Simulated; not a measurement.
**Run report: Si$_{24}$C$_{23}$ (charge +1), field-gradient calculation (part 1 of 3)**

- system: Si$_{24}$C$_{23}$ (defect cell, 47 atoms in the cell, total charge +1)
- method: DFT, PBE, plane waves, PAW, spin-polarised

Figures and captions count atoms from 1; the log counts them from 0 in places.

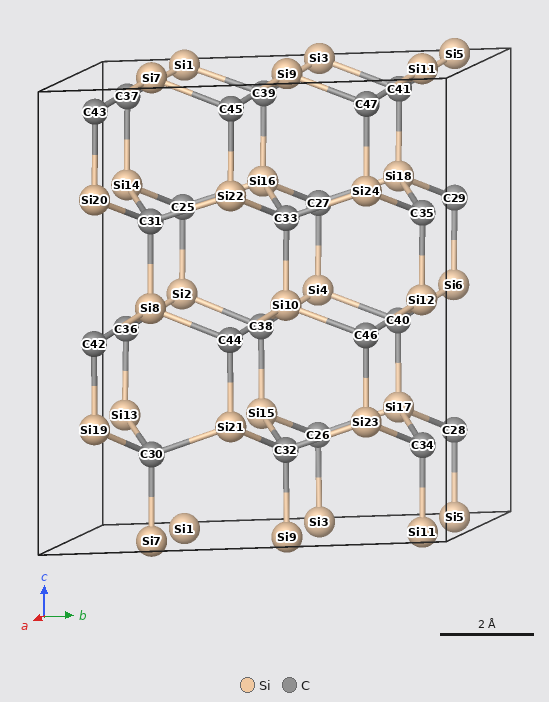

*The structure as given in the input (ball-and-stick view of the cell of the calculation, seen slightly off an axis; atoms are numbered from 1 in the order of the input). An atom can appear more than once, as a periodic image.*

Near neighbours in the periodic cell (some may lie outside the picture): Si has 3 C at 1.86 to 1.89 Å; Si has 4 C at 1.87 to 1.93 Å; C has 4 Si at 1.86 to 1.93 Å.

Input file:
```yaml
crystal:
  lattice:
    - [6.152, 0.0, 0.0]
    - [-4.614, 7.991682426, 0.0]
    - [0.0, 0.0, 10.096]
  atoms:
    - { symbol: Si, position: [0.1698117434, 0.2270038044, -0.003210882], spin: 0.5 }
    - { symbol: Si, position: [0.1656844289, 0.2204904215, 0.5031943515] }
    - { symbol: Si, position: [0.1668661626, 0.5576675016, 0.0014158975] }
    - { symbol: Si, position: [0.1652952466, 0.5539111197, 0.5014259386] }
    - { symbol: Si, position: [0.1664343562, 0.8891313767, 0.002338195] }
    - { symbol: Si, position: [0.1655079193, 0.8866673347, 0.5035355249] }
    - { symbol: Si, position: [0.6687691454, 0.2252071637, 0.0021055409] }
    - { symbol: Si, position: [0.6667393327, 0.2221434119, 0.5042385462] }
    - { symbol: Si, position: [0.6693563366, 0.5573776594, 0.0014456461] }
    - { symbol: Si, position: [0.6657399676, 0.554068724, 0.5014403763] }
    - { symbol: Si, position: [0.6673542744, 0.8891455916, 0.0021782606] }
    - { symbol: Si, position: [0.6651655681, 0.8870752954, 0.5035467707] }
    - { symbol: Si, position: [0.340767779, 0.1078311506, 0.2564906173], spin: 0.5 }
    - { symbol: Si, position: [0.3328928784, 0.1113265431, 0.7525771692] }
    - { symbol: Si, position: [0.3306459654, 0.4420097028, 0.2496324311], spin: 0.5 }
    - { symbol: Si, position: [0.333800557, 0.4450068228, 0.7509277058] }
    - { symbol: Si, position: [0.3350491971, 0.778148288, 0.2537114458] }
    - { symbol: Si, position: [0.3337062869, 0.7779700703, 0.7523003951] }
    - { symbol: Si, position: [0.8220972668, 0.109325641, 0.256095786], spin: 0.5 }
    - { symbol: Si, position: [0.8342472808, 0.111508344, 0.7525345094] }
    - { symbol: Si, position: [0.8337626093, 0.4454794867, 0.2533574208] }
    - { symbol: Si, position: [0.8340136936, 0.4452617753, 0.7517644157] }
    - { symbol: Si, position: [0.8315421048, 0.7770531082, 0.2536526591] }
    - { symbol: Si, position: [0.8331422879, 0.7776440322, 0.7522670743] }
    - { symbol: C, position: [0.1668505849, 0.2223944717, 0.6906764018] }
    - { symbol: C, position: [0.1655799147, 0.553776927, 0.1890779395] }
    - { symbol: C, position: [0.167203375, 0.555540564, 0.689468872] }
    - { symbol: C, position: [0.16491833, 0.8880836783, 0.1901376266] }
    - { symbol: C, position: [0.1666851231, 0.8890255441, 0.6912275774] }
    - { symbol: C, position: [0.6687357165, 0.2254158267, 0.1892319999] }
    - { symbol: C, position: [0.6668959253, 0.2224627702, 0.6920755787] }
    - { symbol: C, position: [0.6641563335, 0.5533175963, 0.189186617] }
    - { symbol: C, position: [0.6660708616, 0.5553702481, 0.689438588] }
    - { symbol: C, position: [0.6693537439, 0.8902402416, 0.1898842362] }
    - { symbol: C, position: [0.667245384, 0.8893554527, 0.6912205736] }
    - { symbol: C, position: [0.3331708205, 0.1095776009, 0.4419963791] }
    - { symbol: C, position: [0.3340742663, 0.1128438883, 0.9433417133] }
    - { symbol: C, position: [0.3301755038, 0.4401896626, 0.4371085039] }
    - { symbol: C, position: [0.3359118965, 0.4479387209, 0.9401959048] }
    - { symbol: C, position: [0.3328711929, 0.7764399662, 0.4403612497] }
    - { symbol: C, position: [0.3346105447, 0.7795527902, 0.9403447032] }
    - { symbol: C, position: [0.832200839, 0.1100745692, 0.4415344881] }
    - { symbol: C, position: [0.8346714949, 0.1127648491, 0.9430617123] }
    - { symbol: C, position: [0.8323827157, 0.443225826, 0.440365544] }
    - { symbol: C, position: [0.8345835089, 0.4460872589, 0.9395832903] }
    - { symbol: C, position: [0.8322071812, 0.7766327065, 0.4406443281] }
    - { symbol: C, position: [0.8343856878, 0.7790122486, 0.9402562723] }
magnetization:
  spin_polarized: true
total_charge: 1
kpoints:
  mp_grid: { grid: [4, 3, 2] }
scf:
  occupations: { method: fermi_dirac, width: 0.01 }
  lower_state_search: standard
  eigensolver: { kind: davidson }
hamiltonian:
  xc: pbe
  pseudopotentials: { kind: paw }
output:
  forces: true
  stress: true
  populations: true
  efg: { contact_densities: true }
```

Command:
```bash
dft run input.yaml --threads 4 --pin off --max-ram 10240MiB --backend cpu --events-out ev --progress --plain --runs-dir out
```

Log:
```
Engine: dft, aarch64-unknown-linux-gnu
Pseudopotentials: kind: paw
Pseudopotential: Si, paw, valence charge 4, recommended cutoff 420 eV (normal), Si.paw
Pseudopotential: C, paw, valence charge 4, recommended cutoff 420 eV (normal), C.paw
Functional definition: PBE
  parameter kappa = 0.804
  parameter beta = 0.06672455060314922
  exchange = pbe_x(kappa = kappa, mu = beta*pi^2/3)
  correlation = pbe_c(beta = beta)
Crystal: 47 atoms, lattice volume = 496.368 Å³
Basis set: ecut = 420 eV, 9697 PW (Γ), exchange–correlation on 90×128×144 points (8 copies of the dense FFT grid, shifted against one another)
Bands: 142, of which v1, the nominal top of the filled ones, is band 94 counted from 1 (93 counted from 0)
Symmetry: 1 space group operations
Space group: P1 (ITA 1), of the structure as read, at distance tolerance 7.9e-5 Å
Magnetic group: BNS 1.1 (UNI 1), of the structure as read, at distance tolerance 7.9e-5 Å
k-points: 14 of 24 (time reversal used)
Non-local potential: Si, projectors of the file, l = 0: 2, l = 1: 2, l = 2: 2
Non-local potential: C, projectors of the file, l = 0: 2, l = 1: 2, l = 2: 1
PAW form: soft (Blöchl's): semilocal exchange-correlation on the pseudo side does not see the compensation charge
PAW one-centre angular grid: Si, 110 points (default); XC on 64 Gauss nodes
PAW one-centre angular grid: C, 110 points (default); XC on 64 Gauss nodes
Initial density: superposition of atomic densities (chi_scale 0.1, normalization cell)
Starting moments: Σ|m| = 2 μB on 4 of 47 sites
Initial wavefunctions: pseudopotential atomic-orbital guess
Functional: x = pbe(κ = 0.804, μ = 0.2195149727645171), c = pbe(β = 0.06672455060314922)
iter 1 solved again at ethr=7.89e-2 eV; its pass at ethr=1.00e-1 eV (dr2=1.48e2 eV) is discarded
SCF iter   1: F=—  HF=-21091.421187 eV  |F-HF|=—  |Δ(HF+E_count)|=         —  Δρ=7.67e-2 (↑7.67e-2 ↓7.67e-2)  dr2=1.47e2  dr2_m=5.78e-2  M=0.637 μB ∫|m|=0.757 μB  β_m=0.30  ethr=7.89e-2  ⟨swp⟩=2.0  Hψ=22952  notcnv=0
preconditioner: auto → Resta (q_TF=auto, 2.319 Å⁻¹)  ε∞=4.2  [insulator: Δε(μ)=0.031 eV  Ē_g=12.746 eV  σ=0.010 eV  W_gap=0.64  n_scr=96 (ndim 8)  ℏωp=22.8 eV  f_vac=0.000  D(μ)=2.92/eV (n_scr^D=8)  ε∞_Penn≈4.2]
spin=Collinear: Resta preconditioning applied to the charge; magnetization (m = ρ↑ − ρ↓) channel mixes plain (no charge-response kernel on spin).
SCF iter   2: F=—  HF=-21059.391731 eV  |F-HF|=—  |Δ(HF+E_count)|=    3.20e1  Δρ=4.27e-2 (↑4.27e-2 ↓4.27e-2)  dr2=4.55e1  dr2_m=3.33e-2  M=0.500 μB ∫|m|=0.619 μB  β_m=0.30  ethr=7.88e-2  ⟨swp⟩=2.0  Hψ=7952  notcnv=0
iter 3 solved again at ethr=1.42e-3 eV; its pass at ethr=2.43e-2 eV (dr2=2.65e0 eV) is discarded
SCF iter   3: F=—  HF=-21047.635626 eV  |F-HF|=—  |Δ(HF+E_count)|=    1.18e1  Δρ=1.56e-2 (↑1.52e-2 ↓1.56e-2)  dr2=2.67e0  dr2_m=1.60e-2  M=0.500 μB ∫|m|=0.595 μB  β_m=0.30  ethr=1.42e-3  ⟨swp⟩=3.8  Hψ=20101  notcnv=0  defer=5
SCF iter   4: F=—  HF=-21047.396572 eV  |F-HF|=—  |Δ(HF+E_count)|=   2.39e-1  Δρ=5.21e-3 (↑5.21e-3 ↓5.10e-3)  dr2=6.76e-1  dr2_m=8.91e-3  M=0.500 μB ∫|m|=0.570 μB  β_m=0.30  ethr=1.42e-3  ⟨swp⟩=3.8  Hψ=8803  notcnv=0  defer=15
SCF iter   5: F=—  HF=-21047.274004 eV  |F-HF|=—  |Δ(HF+E_count)|=   1.23e-1  Δρ=1.87e-3 (↑1.87e-3 ↓1.69e-3)  dr2=3.25e-2  dr2_m=4.76e-3  M=0.500 μB ∫|m|=0.558 μB  β_m=0.30  ethr=3.62e-4  ⟨swp⟩=5.0  Hψ=8769  notcnv=0  defer=56
SCF iter   6: F=—  HF=-21047.288406 eV  |F-HF|=—  |Δ(HF+E_count)|=   1.44e-2  Δρ=1.50e-3 (↑1.33e-3 ↓1.50e-3)  dr2=2.68e-2  dr2_m=2.67e-3  M=0.500 μB ∫|m|=0.545 μB  β_m=0.30  ethr=1.74e-5  ⟨swp⟩=8.6  Hψ=13940  notcnv=0  defer=26
SCF iter   7: F=—  HF=-21047.292619 eV  |F-HF|=—  |Δ(HF+E_count)|=   4.21e-3  Δρ=7.95e-4 (↑7.95e-4 ↓6.81e-4)  dr2=4.36e-3  dr2_m=1.52e-3  M=0.500 μB ∫|m|=0.538 μB  β_m=0.30  ethr=1.43e-5  ⟨swp⟩=5.0  Hψ=12175  notcnv=0  defer=8
Mixer restart at iter 7: flushing history
spin-set hold released at iteration 7 (site moments contracting): the magnetisation degrees of freedom join the quasi-Newton model from the next iteration; the mixer history was flushed
SCF iter   8: F=—  HF=-21047.293210 eV  |F-HF|=—  |Δ(HF+E_count)|=   5.91e-4  Δρ=5.44e-4 (↑5.44e-4 ↓4.68e-4)  dr2=1.34e-3  dr2_m=8.63e-4  M=0.500 μB ∫|m|=0.534 μB  β_m=0.55  ethr=2.33e-6  ⟨swp⟩=2.7  Hψ=6988  notcnv=0  defer=9
SCF iter   9: F=—  HF=-21047.294895 eV  |F-HF|=—  |Δ(HF+E_count)|=   1.68e-3  Δρ=1.58e-4 (↑1.40e-4 ↓1.58e-4)  dr2=5.59e-5  dr2_m=8.92e-5  M=0.500 μB ∫|m|=0.526 μB  β_m=0.78  ethr=7.18e-7  ⟨swp⟩=5.2  Hψ=11538  notcnv=0  defer=14
SCF iter  10: F=—  HF=-21047.294956 eV  |F-HF|=—  |Δ(HF+E_count)|=   6.12e-5  Δρ=5.65e-5 (↑5.65e-5 ↓4.60e-5)  dr2=5.10e-5  dr2_m=1.21e-6  M=0.500 μB ∫|m|=0.524 μB  β_m=0.72  ethr=2.99e-8  ⟨swp⟩=4.4  Hψ=11162  notcnv=0  defer=2
SCF iter  11: F=—  HF=-21047.294943 eV  |F-HF|=—  |Δ(HF+E_count)|=   1.30e-5  Δρ=1.71e-5 (↑1.71e-5 ↓1.14e-5)  dr2=2.22e-6  dr2_m=4.92e-7  M=0.500 μB ∫|m|=0.524 μB  β_m=0.86  ethr=2.73e-8  ⟨swp⟩=3.0  Hψ=7430  notcnv=0  defer=1
SCF iter  12: F=—  HF=-21047.294944 eV  |F-HF|=—  |Δ(HF+E_count)|=   1.35e-6  Δρ=5.71e-6 (↑5.44e-6 ↓5.71e-6)  dr2=5.48e-7  dr2_m=4.52e-8  M=0.500 μB ∫|m|=0.524 μB  β_m=0.80  ethr=1.19e-9  ⟨swp⟩=4.0  Hψ=9966  notcnv=0
SCF iter  13: F=—  HF=-21047.294944 eV  |F-HF|=—  |Δ(HF+E_count)|=   6.20e-9  Δρ=2.19e-6 (↑2.19e-6 ↓1.86e-6)  dr2=4.83e-8  dr2_m=8.15e-9  M=0.500 μB ∫|m|=0.524 μB  β_m=0.90  ethr=2.93e-10  ⟨swp⟩=3.0  Hψ=7166  notcnv=0
SCF iter  14: F=—  HF=-21047.294944 eV  |F-HF|=—  |Δ(HF+E_count)|=   2.58e-8  Δρ=5.85e-7 (↑5.85e-7 ↓5.27e-7)  dr2=2.75e-9  dr2_m=1.05e-9  M=0.500 μB ∫|m|=0.524 μB  β_m=0.95  ethr=2.58e-11  ⟨swp⟩=4.2  Hψ=9373  notcnv=0
SCF iter  15: F=-21047.294944 eV  HF=-21047.294944 eV  |F-HF|=1.31e-10  |Δ(HF+E_count)|=   3.86e-9  Δρ=1.83e-7 (↑1.83e-7 ↓1.78e-7)  dr2=4.14e-10  dr2_m=7.34e-11  M=0.500 μB ∫|m|=0.524 μB  ethr=1.47e-12  ⟨swp⟩=4.6  Hψ=9005  notcnv=0
SCF 1 converged in 15 iterations: F = -21047.294944 eV  dr2 = 4.14e-10
  greatest PAW one-centre occupation: 0.652 electrons in one spin orbital (limit 2), on the C atom at site 29 (counted from 0), in its partial waves of l = 0
```

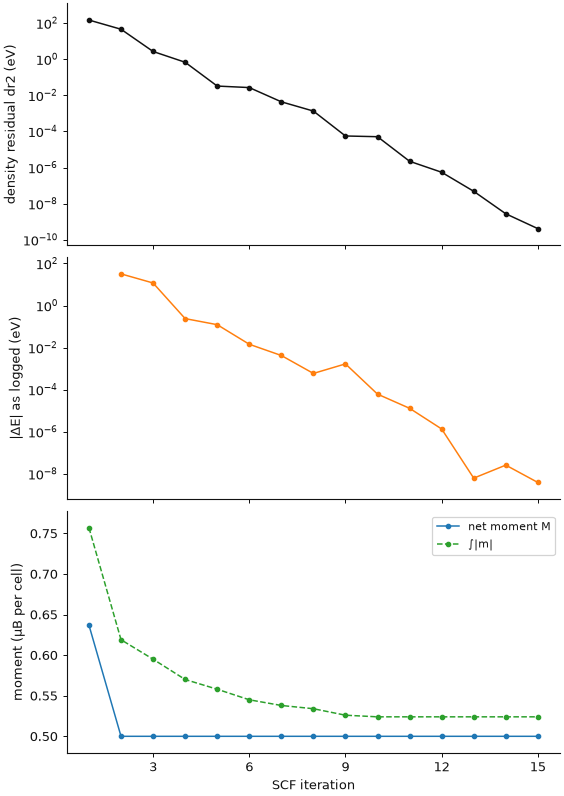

*Convergence of the self-consistent field: density residual dr2, size of the energy change and magnetic moment against the SCF iteration.*

The residual falls at every step. The net moment goes from 0.6 to 0.5 μB per cell.

```
SCF converged after 15 iterations
Magnetization: 0.4999 μB (93.7500 up, 93.2500 down)
Absolute magnetization: 0.5249 μB (∫|ρ↑−ρ↓|, with the PAW one-centre terms)
Spin contamination: 0.0017 ħ² per cell (⟨S²⟩ above its minimum at these occupations)
Per-site moments (μB) at R_I (Å): [(0.024870115962942134, 0.765513167279467), (0.0014144704203726088, 0.774784238075259), (0.0005619178493525973, 0.7743399958794337), (0.00020456594268320548, 0.7745783749420747), (0.00018176694953565573, 0.7741978697678104), (0.0008704211438733077, 0.7770859104247984), (0.0005814857492115619, 0.7733015402761573), (0.0018870666496645443, 0.7758402743944397), (0.0005171003229580239, 0.7738041115536075), (0.00026736168054488014, 0.7745862189167704), (0.0002689735434417017, 0.7743549156105287), (0.0005991589895580159, 0.7762500198108191), (0.02416527432387437, 0.7729093135189385), (0.0007911117511677077, 0.7751777613776183), (0.009762677143573324, 0.7734889524419585), (0.0026695189534177355, 0.7738350105854823), (0.004531618937557474, 0.7773455043195614), (0.00017924291801982834, 0.7759053498174575), (0.015176587042018016, 0.7721830049048438), (0.001003769976312493, 0.7750336352047196), (0.0005032364789002049, 0.7730487134672746), (0.0003362455781393689, 0.775397726070464), (0.0008084861858046436, 0.7764640430362819), (0.00029547521538669363, 0.7757065113387076), (0.0004247332303255723, 0.7750336352047196), (0.007704845711157996, 0.7734889524419585), (0.0014766679676378412, 0.7740569135448038), (0.0031834297287896885, 0.7758342642077913), (0.0012408001961763803, 0.7758580522893147), (0.0025637381618702727, 0.7721830049048438), (0.00360117093943733, 0.775397726070464), (0.0035747166981747905, 0.7749838060341151), (0.0017394741451197012, 0.7738350105854823), (0.0021994159019985446, 0.7736366221440871), (0.0013748690837054385, 0.7755829232909173), (0.004548650292853753, 0.7729093135189385), (0.0021022686261357774, 0.7702535366680351), (-0.0003589349553334062, 0.774784238075259), (0.012480864912645993, 0.765513167279467), (5.420642227387816e-6, 0.7762500198108191), (1.5838930527313355e-5, 0.7744241271273089), (0.0023613303764311506, 0.7726614858940568), (0.00283176401283741, 0.7698389231895816), (0.0007625066836889624, 0.7745783749420747), (0.0007218206402010997, 0.7733015402761573), (0.0006361212697448029, 0.7761566797925799), (0.000724943011850406, 0.7738041115536075)]
Free energy (F): -21047.294944 eV
Harris-Foulkes:  -21047.294944 eV  (|F-HF|=1.31e-10)
Internal energy: -21047.293894 eV  (E = F + TS)
E sigma→0 (E₀):  -21047.294419 eV
Entropy (-TS):   -0.001051 eV (-0.022 meV/atom)
Fermi energy:    10.936214 eV
--- Per-component energies (eV) ---
  E_band       = 643.514486
  E_kinetic    = 3140.246397
  E_local      = -2594.458384  (includes V_loc(G=0)·N_el)
  E_nonlocal   = 1214.072397
  E_hartree    = 821.047010
  E_xc         = -2469.379681
  E_vxc        = -2546.161800  (∫ρ·V_xc dr)
  E_paw        = -14588.679426  (= ΣΔE_a)
  E_vpaw       = -212.278003  (= ΣTr[D̂ρ^β])
  E_aug_tail   = 0.000313  (compensation charges beyond the density's cutoff)
  E_ewald      = -6570.142520
  E_smearing   = -0.001051  (= −TS)
  E_closure    = 0.000000  (closes the sum)
  E_deformation_potential = 17.834947  (in the stress; not in F)
  Σ components = -21047.294944   (vs F -21047.294944, Δ=0.00e0)
--- Forces (eV/Å), atoms counted from 1 ---
  atom   1  Si    -0.01075098     0.02054411     0.00333253
  atom   2  Si     0.00174766    -0.00484078    -0.00674095
  atom   3  Si    -0.00344203     0.00561672    -0.00463885
  atom   4  Si    -0.00517602    -0.00157723    -0.00040132
  atom   5  Si     0.00353538    -0.00001806     0.00018386
  atom   6  Si    -0.00125804     0.00569522    -0.00464190
  atom   7  Si     0.00030021    -0.00560114     0.00189295
  atom   8  Si     0.00031026    -0.00787485    -0.01179599
  atom   9  Si     0.00542807     0.00687216    -0.00386531
  atom  10  Si     0.00522650    -0.00611393     0.00202492
  atom  11  Si    -0.00199623     0.00751619     0.00316501
  atom  12  Si     0.00194228     0.01168940    -0.00308965
  atom  13  Si     0.00844234     0.00128467     0.00877031
  atom  14  Si     0.00204187    -0.00001404    -0.00283478
  atom  15  Si    -0.01416367     0.01076456    -0.01654474
  atom  16  Si    -0.00241708     0.00251572    -0.00528842
  atom  17  Si     0.00191522     0.01082617     0.00028507
  atom  18  Si    -0.00040624    -0.00100337     0.00313253
  atom  19  Si    -0.00957301     0.01195510     0.00811374
  atom  20  Si    -0.00244492     0.00036819    -0.00145166
  atom  21  Si    -0.00257519    -0.00602538    -0.00437193
  atom  22  Si    -0.00019426     0.00110043    -0.00194409
  atom  23  Si    -0.00043924     0.00644744     0.00585657
  atom  24  Si    -0.00019908     0.00240920    -0.00211451
  atom  25  C      0.00237216    -0.00100494     0.00041076
  atom  26  C      0.00892890    -0.00827236     0.00738131
  atom  27  C      0.00124760    -0.00260201    -0.00337888
  atom  28  C      0.00627565    -0.01434225     0.00187082
  atom  29  C     -0.00124368    -0.00175377     0.00513911
  atom  30  C      0.00047916     0.00837412    -0.00548980
  atom  31  C     -0.00076911     0.00080010     0.00664650
  atom  32  C     -0.00096444    -0.00331062     0.00418907
  atom  33  C      0.00104957    -0.00092509    -0.00106150
  atom  34  C      0.00180019    -0.01024612    -0.00454153
  atom  35  C      0.00271838     0.00163564     0.00483016
  atom  36  C      0.00946663    -0.00480483     0.01021805
  atom  37  C     -0.01167358     0.00218065     0.00713501
  atom  38  C      0.00261944    -0.01510746    -0.00558472
  atom  39  C     -0.00115876    -0.00192225     0.00389818
  atom  40  C      0.00056823    -0.01030508     0.00468496
  atom  41  C     -0.00007467     0.00091433    -0.00342994
  atom  42  C     -0.00460967    -0.00750643     0.01403378
  atom  43  C      0.00918444    -0.00189177     0.00417390
  atom  44  C     -0.00185876     0.00070161    -0.00970575
  atom  45  C      0.00089665     0.00194680    -0.00210644
  atom  46  C     -0.00083578     0.00164561    -0.00222285
  atom  47  C     -0.00027189    -0.00674066    -0.00412237
  max |Σ_I F_I| component: 1.21e-6 eV/Å
--- Stress (GPa, compression-positive) ---
        5.206414      -0.185486       0.059567
       -0.185486       4.274739      -0.816112
        0.059567      -0.816112       4.523110
  P = ⅓ Tr σ = 4.6681 GPa (46.681 kbar)
```

Cost: the run behind this (47 atoms in its input) took 3 min (wall time) on 4 threads of Arm Neoverse V2, with a peak memory of 2.3 GiB. The host was shared with other jobs. The program was a development build.
